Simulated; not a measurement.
# A low-energy model for ThBr4 (I4_1/amd): bands, U and J, part 3 of 3

Aim: U, U′ and J for the Th f shell of ThBr4 (I4_1/amd).

Non-magnetic LDA, then constrained RPA, plane waves, PAW.

So far. Step 2 (LDA bands and orbital weights): The gap is direct, at Γ. Step 3 (Constrained RPA: Th f, bands c1 to c14, 2×2×2 mesh …): On the Th f shell, screening brings the on-site interaction from 13.8 eV down to U = 3.65 eV.

## (4) Constrained RPA: Th f + anion p, bands v24 to c14, 2×2×2 mesh, medium accuracy

Level of this step: constrained RPA on LDA, plane waves, PAW.

Input file input.yaml:

```yaml
crystal:
  lattice:
    - [-4.4655, 4.4655, 3.9815]
    - [4.4655, -4.4655, 3.9815]
    - [4.4655, 4.4655, -3.9815]
  atoms:
    - { symbol: Th, position: [0.0, 0.0, 0.0] }
    - { symbol: Th, position: [0.75, 0.25, 0.5] }
    - { symbol: Br, position: [0.232, 0.921, 0.311] }
    - { symbol: Br, position: [0.671, 0.86, 0.189] }
    - { symbol: Br, position: [0.61, 0.921, 0.689] }
    - { symbol: Br, position: [0.671, 0.482, 0.811] }
    - { symbol: Br, position: [0.518, 0.329, 0.189] }
    - { symbol: Br, position: [0.079, 0.768, 0.689] }
    - { symbol: Br, position: [0.14, 0.329, 0.811] }
    - { symbol: Br, position: [0.079, 0.39, 0.311] }
kpoints:
  mp_grid: { grid: [4, 4, 4] }
hamiltonian:
  xc: lda
scf:
  occupations: { method: gaussian, width: 0.08 }
  n_extra_bands: 28
  max_iter: 150
  lower_state_search: "off"
output:
  crpa:
    kmesh: [2, 2, 2]
    target_bands: [v24, c14]
    projections: [{ species: Th, l: f, shell: 5 }, { species: Br, l: p, shell: 4 }]
  local_orbitals:
    kmesh: [4, 4, 4]
    orbitals: [{ species: Th, l: f, shell: 5 }, { species: Br, l: p, shell: 4 }]
    window: { bands: [v24, c14] }
    seedname: lo
```

Run with:

```bash
$ dft run input.yaml --threads 8 --pin off --max-ram 18432MiB --backend cpu --events-out ev --progress --plain --runs-dir out
```

Numbers of over 12 decimals in the logs are rounded to 6 here.

The program printed:

```text
[...]
Crystal: 10 atoms, lattice volume = 317.575 Å³
Basis set: ecut = 420 eV, 6209 PW (Γ)
Bands: 68, of which v1, the nominal top of the filled ones, is band 40 counted from 1 (39 counted from 0)
Symmetry: 16 space group operations
[...]
k-points: 13 of 64
[...]
SCF iter   1: F=—  HF=-47312.656145 eV  |F-HF|=—  |Δ(HF+E_count)|=         —  Δρ=5.00e-3  dr2=3.56e-2  ethr=1.77e-3  ⟨swp⟩=7.0  Hψ=4210  notcnv=0  defer=23
[...]
SCF iter   7: F=-47312.662983 eV  HF=-47312.662983 eV  |F-HF|=8.68e-9  |Δ(HF+E_count)|=   3.22e-7  Δρ=2.49e-6  dr2=3.87e-8  ethr=1.25e-10  ⟨swp⟩=10.7  Hψ=3934  notcnv=0
SCF 1 converged in 7 iterations: F = -47312.662983 eV  dr2 = 3.87e-8
[...]
cRPA screening: q 1/8
cRPA screening: q 2/8
cRPA screening: q 3/8
cRPA screening: q 4/8
cRPA screening: q 5/8
cRPA screening: q 6/8
cRPA screening: q 7/8
cRPA screening: q 8/8
SCF converged after 7 iterations
Free energy (F): -47312.662983 eV
[...]
Internal energy: -47312.662983 eV  (E = F + TS)
E sigma→0 (E₀):  -47312.662983 eV
Fermi energy:    5.742620 eV
[...]
--- Band table (eV; the first three rows and the last of 13) ---
  k-point 0: bands = [... 36 lower, 3.8636, 3.8636, 3.9870, 4.3115, 7.1737, 7.2706, 7.2875, 7.4764, ... 24 higher]
  k-point 1: bands = [... 36 lower, 3.4310, 3.7284, 3.7862, 4.1850, 7.1919, 7.3052, 7.3165, 7.3864, ... 24 higher]
  k-point 2: bands = [... 36 lower, 3.4191, 3.4191, 3.8983, 3.8983, 7.2837, 7.2837, 7.3651, 7.3651, ... 24 higher]
  k-point 12: bands = [... 36 lower, 3.3542, 3.3542, 3.9393, 3.9393, 7.2838, 7.2838, 7.3145, 7.3145, ... 24 higher]
[...]
χ-basis size per q: N_G = 1119..1176
[...]
screened: U = 5.3466 eV, U' = 4.7066 eV, J = 0.3001 eV
      screened, to within: U = 9.0e-3 eV, U' = 9.0e-3 eV, J = 4.6e-4 eV
      bare: V = 14.3892 eV, V' = 13.4871 eV, J = 0.4119 eV
[...]
screened: U = 5.3466 eV, U' = 4.7066 eV, J = 0.3001 eV
      screened, to within: U = 9.0e-3 eV, U' = 9.0e-3 eV, J = 4.6e-4 eV
      bare: V = 14.3892 eV, V' = 13.4871 eV, J = 0.4119 eV
    Site 2, 4P, 3 of 3 p orbitals (Wannier functions 15, 16, 17; wannier90's mr 1, 2, 3):
      screened: U = 4.5720 eV, U' = 3.7221 eV, J = 0.4263 eV
      screened, to within: U = 5.6e-3 eV, U' = 5.6e-3 eV, J = 7.5e-4 eV
      bare: V = 11.6653 eV, V' = 10.3667 eV, J = 0.6445 eV
    Site 3, 4P, 3 of 3 p orbitals (Wannier functions 18, 19, 20; wannier90's mr 1, 2, 3):
      screened: U = 4.5720 eV, U' = 3.7221 eV, J = 0.4263 eV
      screened, to within: U = 5.6e-3 eV, U' = 5.6e-3 eV, J = 7.5e-4 eV
      bare: V = 11.6653 eV, V' = 10.3667 eV, J = 0.6445 eV
    Site 4, 4P, 3 of 3 p orbitals (Wannier functions 21, 22, 23; wannier90's mr 1, 2, 3):
      screened: U = 4.5720 eV, U' = 3.7221 eV, J = 0.4263 eV
      screened, to within: U = 5.6e-3 eV, U' = 5.6e-3 eV, J = 7.5e-4 eV
      bare: V = 11.6653 eV, V' = 10.3667 eV, J = 0.6445 eV
    Site 5, 4P, 3 of 3 p orbitals (Wannier functions 24, 25, 26; wannier90's mr 1, 2, 3):
      screened: U = 4.5720 eV, U' = 3.7221 eV, J = 0.4263 eV
      screened, to within: U = 5.6e-3 eV, U' = 5.6e-3 eV, J = 7.5e-4 eV
      bare: V = 11.6653 eV, V' = 10.3667 eV, J = 0.6445 eV
    Site 6, 4P, 3 of 3 p orbitals (Wannier functions 27, 28, 29; wannier90's mr 1, 2, 3):
      screened: U = 4.5720 eV, U' = 3.7221 eV, J = 0.4263 eV
      screened, to within: U = 5.6e-3 eV, U' = 5.6e-3 eV, J = 7.5e-4 eV
      bare: V = 11.6653 eV, V' = 10.3667 eV, J = 0.6445 eV
    Site 7, 4P, 3 of 3 p orbitals (Wannier functions 30, 31, 32; wannier90's mr 1, 2, 3):
      screened: U = 4.5720 eV, U' = 3.7221 eV, J = 0.4263 eV
      screened, to within: U = 5.6e-3 eV, U' = 5.6e-3 eV, J = 7.5e-4 eV
      bare: V = 11.6653 eV, V' = 10.3667 eV, J = 0.6445 eV
    Site 8, 4P, 3 of 3 p orbitals (Wannier functions 33, 34, 35; wannier90's mr 1, 2, 3):
      screened: U = 4.5720 eV, U' = 3.7221 eV, J = 0.4263 eV
      screened, to within: U = 5.6e-3 eV, U' = 5.6e-3 eV, J = 7.5e-4 eV
      bare: V = 11.6653 eV, V' = 10.3667 eV, J = 0.6445 eV
    Site 9, 4P, 3 of 3 p orbitals (Wannier functions 36, 37, 38; wannier90's mr 1, 2, 3):
      screened: U = 4.5720 eV, U' = 3.7221 eV, J = 0.4263 eV
      screened, to within: U = 5.6e-3 eV, U' = 5.6e-3 eV, J = 7.5e-4 eV
      bare: V = 11.6653 eV, V' = 10.3667 eV, J = 0.6445 eV
[...]
```

Wall time 9.4 min (8 threads of Arm Neoverse V2, shared host); peak memory 5.4 GiB; 72 min of CPU time.

This step gave:

- U: 5.347 eV
- U prime (inter-orbital): 4.707 eV
- J: 0.3001 eV
- bare V: 14.39 eV
- bare J: 0.4119 eV
- stated bound on U: 0.008968 eV
- U over bare V: 0.3716
- electrons in the window: 48
- head of the constrained inverse dielectric matrix: 0.2816
- least eigenvalue of the projection's overlap: 0.4767
- target functions: 38
- bands in the sums: 108
- r.m.s. miss of the model bands: 0.001789 eV
- width of the target bands: 7.663 eV
- weight of the projected orbitals in the window: 0.8988

On the Th f shell, screening brings the on-site interaction from 14.4 eV down to U = 5.35 eV.

Kanamori averages over each shell's functions. Crpa shells, by row:

```csv
site,element,shell,orbitals,U (eV),U' (eV),J (eV),bare V (eV),bare V' (eV),bare J (eV),bound on U (eV)
1,Th,5F,7,5.347,4.707,0.3001,14.39,13.49,0.4119,0.008968
2,Th,5F,7,5.347,4.707,0.3001,14.39,13.49,0.4119,0.008968
3,Br,4P,3,4.572,3.722,0.4263,11.67,10.37,0.6445,0.005503
4,Br,4P,3,4.572,3.722,0.4263,11.67,10.37,0.6445,0.005503
5,Br,4P,3,4.572,3.722,0.4263,11.67,10.37,0.6445,0.005503
6,Br,4P,3,4.572,3.722,0.4263,11.67,10.37,0.6445,0.005504
7,Br,4P,3,4.572,3.722,0.4263,11.67,10.37,0.6445,0.005503
8,Br,4P,3,4.572,3.722,0.4263,11.67,10.37,0.6445,0.005503
9,Br,4P,3,4.572,3.722,0.4263,11.67,10.37,0.6445,0.005503
10,Br,4P,3,4.572,3.722,0.4263,11.67,10.37,0.6445,0.005503
```

Projected local orbitals of the target window. Electronic bands along the path, in eV, zero at the Fermi level; v1 is the highest filled band, c1 the lowest empty one:

```csv
point,v4,v3,v2,v1,c1,c2,c3,c4
Γ,-1.88,-1.88,-1.76,-1.43,1.43,1.53,1.54,1.73
X,-2.32,-2.32,-1.84,-1.84,1.54,1.54,1.62,1.62
M,-2.39,-2.39,-1.80,-1.80,1.54,1.54,1.57,1.57
Γ,-1.88,-1.88,-1.76,-1.43,1.43,1.53,1.54,1.73
Z,-2.54,-2.23,-1.82,-1.82,1.54,1.54,1.55,1.59
jump to Z0,-2.54,-2.23,-1.82,-1.82,1.54,1.54,1.55,1.59
M,-2.39,-2.39,-1.80,-1.80,1.54,1.54,1.57,1.57
jump to X,-2.32,-2.32,-1.84,-1.84,1.54,1.54,1.62,1.62
P,-2.08,-2.08,-1.92,-1.92,1.57,1.57,1.60,1.60
N,-2.10,-2.08,-2.07,-1.88,1.52,1.53,1.56,1.60
Γ,-1.88,-1.88,-1.76,-1.43,1.43,1.53,1.54,1.73
```

The same for Kohn-Sham, solved directly:

```csv
point,v4,v3,v2,v1,c1,c2,c3,c4
Γ,-1.88,-1.88,-1.76,-1.43,1.43,1.53,1.54,1.73
X,-2.32,-2.32,-1.84,-1.84,1.54,1.54,1.62,1.62
M,-2.39,-2.39,-1.80,-1.80,1.54,1.54,1.57,1.57
Γ,-1.88,-1.88,-1.76,-1.43,1.43,1.53,1.54,1.73
Z,-2.54,-2.23,-1.82,-1.82,1.54,1.54,1.55,1.59
Z0,-2.54,-2.23,-1.82,-1.82,1.54,1.54,1.55,1.59
M,-2.39,-2.39,-1.80,-1.80,1.54,1.54,1.57,1.57
X,-2.32,-2.32,-1.84,-1.84,1.54,1.54,1.62,1.62
P,-2.08,-2.08,-1.92,-1.92,1.57,1.57,1.60,1.60
N,-2.10,-2.08,-2.07,-1.88,1.52,1.53,1.56,1.60
Γ,-1.88,-1.88,-1.76,-1.43,1.43,1.53,1.54,1.73
```

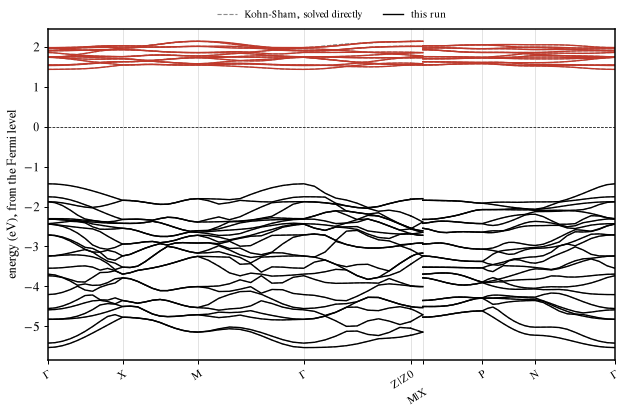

Electronic bands along the path; lines of filled and empty bands in two colours; dashed: Kohn-Sham, solved directly.

Onsite levels, by row:

```csv
orbital,level less Fermi level (eV)
Th1 fz3,1.573
Th1 fxz2,1.531
Th1 fyz2,1.531
Th1 fz(x2-y2),1.552
Th1 fxyz,1.638
Th1 fx(x2-3y2),1.611
Th1 fy(3x2-y2),1.611
Th2 fz3,1.573
Th2 fxz2,1.531
Th2 fyz2,1.531
Th2 fz(x2-y2),1.552
Th2 fxyz,1.638
Th2 fx(x2-3y2),1.611
Th2 fy(3x2-y2),1.611
Br3 pz,-3.174
Br3 px,-2.814
Br3 py,-3.59
Br4 pz,-3.174
Br4 px,-3.59
Br4 py,-2.814
Br5 pz,-3.174
Br5 px,-2.814
Br5 py,-3.59
Br6 pz,-3.174
Br6 px,-3.59
Br6 py,-2.814
Br7 pz,-3.174
Br7 px,-2.814
Br7 py,-3.59
Br8 pz,-3.174
Br8 px,-3.59
Br8 py,-2.814
Br9 pz,-3.174
Br9 px,-2.814
Br9 py,-3.59
Br10 pz,-3.174
Br10 px,-3.59
Br10 py,-2.814
```

Largest distinct elements between sites. Hoppings, by row:

```csv
from,to,cell,distance (Å),t (eV)
Br4 pz,Br10 pz,1 1 0,3.427,0.6823
Br10 px,Br8 px,0 0 0,3.376,0.6546
Br4 py,Th2 fy(3x2-y2),0 1 0,2.848,-0.5036
Br8 px,Br10 px,0 1 1,5.555,0.487
Br4 px,Th2 fx(x2-3y2),0 1 0,2.848,0.4754
Br7 pz,Th2 fyz2,0 0 0,2.848,0.4398
Br9 pz,Th2 fz(x2-y2),-1 0 0,2.848,0.3199
Th1 fxz2,Br7 px,0 0 0,3.117,-0.2944
Th2 fz(x2-y2),Br5 pz,0 -1 0,3.117,-0.2868
Br3 py,Th2 fz3,0 1 0,3.117,0.282
Br4 px,Br8 pz,1 1 0,5.522,0.2717
Br10 px,Th2 fxz2,-1 0 0,3.117,0.264
```

## (5) The windows together

Times are wall times on 8 threads of Arm Neoverse V2, shared host, good to a factor of about two.

```csv
target,bands,functions,width (eV),bare V (eV),U (eV),U′ (eV),J (eV),U/V,time
Th f,c1–c14,14,0.70,13.79,3.65,3.07,0.28,0.26,3.5 min
Th f + anion p,v24–c14,38,7.66,14.39,5.35,4.71,0.30,0.37,9.4 min
```

## (6) Outcome

| Quantity | Value |
| --- | --- |
| Th f | U 3.65 eV, U′ 3.07 eV, J 0.28 eV, bare V 13.8 eV |
| Th f + anion p | U 5.35 eV, U′ 4.71 eV, J 0.30 eV, bare V 14.4 eV |
| method | constrained RPA on non-magnetic LDA, 2×2×2 mesh, static; search for lower states off |

In words: For Th f, screening cuts the on-site interaction from 13.79 eV to 3.65 eV (26 %), while J goes only from 0.40 eV to 0.28 eV: the monopole is screened far more than the multipoles. U − 2J differs from U′ by +0.03 eV, so the Kanamori relation holds well. U is 5.2 times the width of the target bands. With the window Th f + anion p U becomes 5.35 eV and the bare V 14.39 eV, so U/V goes from 0.26 to 0.37. The window Th f is empty, so it holds no transition to leave out and its U is the fully screened RPA value. The parent state is non-magnetic and the interaction static (zero frequency); U depends on the window and the orbitals, so it belongs to this model alone. Spin-orbit coupling, which is strong for atoms this heavy, is left out. A window that holds the anion p bands defines a model with explicit ligands; its U belongs to that model and is not the U of DFT+U. Coarse meshes can leave U off its limit, most where the target bands are metallic.

[Paths, hosts, dates, memory and timing lines, banners, echoed tables and standing remarks are left out of the program output.]

[Logs are printed without paths, hosts, clocks, repeated set-up lines and the standing remarks that a program may print on its own settings, such as how far it seeks lower states.]

[Runs of the session that timed out or met a known fault of the program may be left out.]

[Hosts, paths, dates, database ids (printed as entryN), source tags and the programs' standing remarks are cut or masked in the printed files.]
